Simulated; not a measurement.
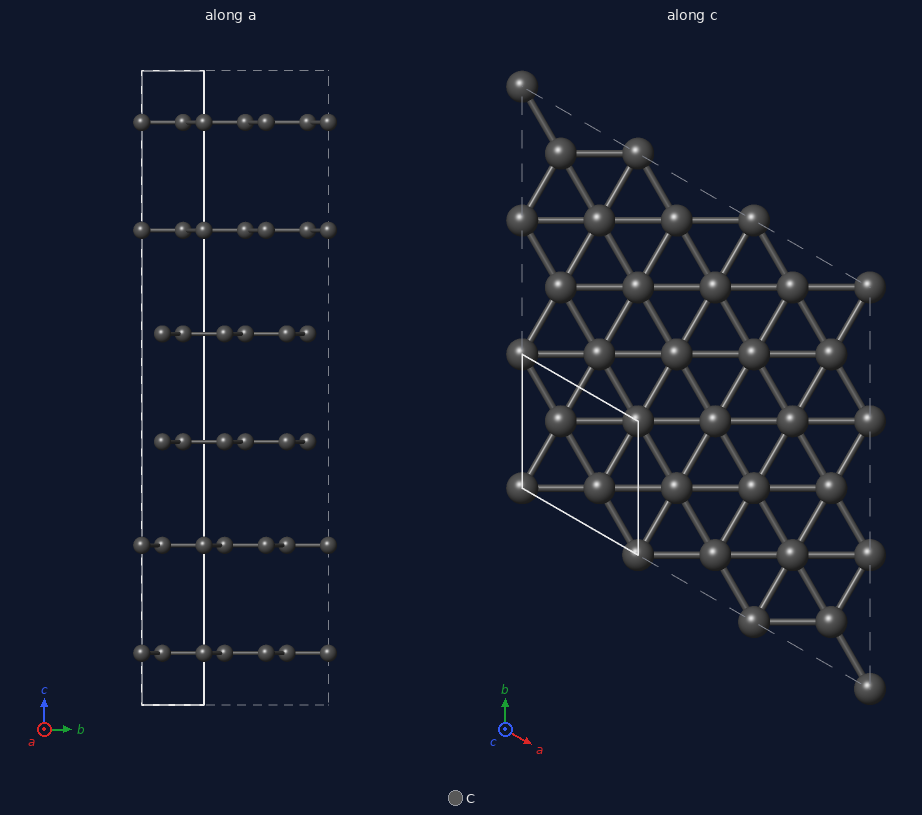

Shown here is a ball-and-stick view of the crystal, taken along the a axis and along the c axis. The picture spans 3×3×1 cells, one conventional unit cell being drawn with solid lines.

C, space group R-3m (No. 166), a = 2.35 Å, b = 2.35 Å, c = 20.74 Å, α = 90.00°, β = 90.00°, γ = 120.00°.

Method used: DFT, r2SCAN, plane waves, PAW. It ran with wavefunction cutoff 500 eV, k-points about 0.26 Å⁻¹ apart, Fermi-Dirac smearing of 0.02 eV, no spin polarisation.

What does the calculation say: metal or gapped?

A metal: bands cross the Fermi level.

What pressure does the calculation give for this cell?

The computed pressure is 44.4 GPa (compressed: it would expand). The stress isn't hydrostatic: its largest component is 66.2 GPa.

Starting structure: a structure listed in the Materials Project. The cell was then strained or its atoms displaced on purpose. It was run through an electronic-structure code as a DFT input.

At this level of theory the cell isn't at rest (compressed, at 44 GPa), so its distances can differ from those at equilibrium, the more so the softer the solid.

The r2SCAN single point behind this (4 atoms in its input) needed 6.8 s on 4 threads of Arm Neoverse N1, with a peak memory of 0.44 GiB. Launch command: `dft run input.yaml --threads 4 --pin off --max-ram 4608MiB --backend cpu --events-out ev --progress --plain --runs-dir out`. The host was shared with other jobs. The program was a development build.
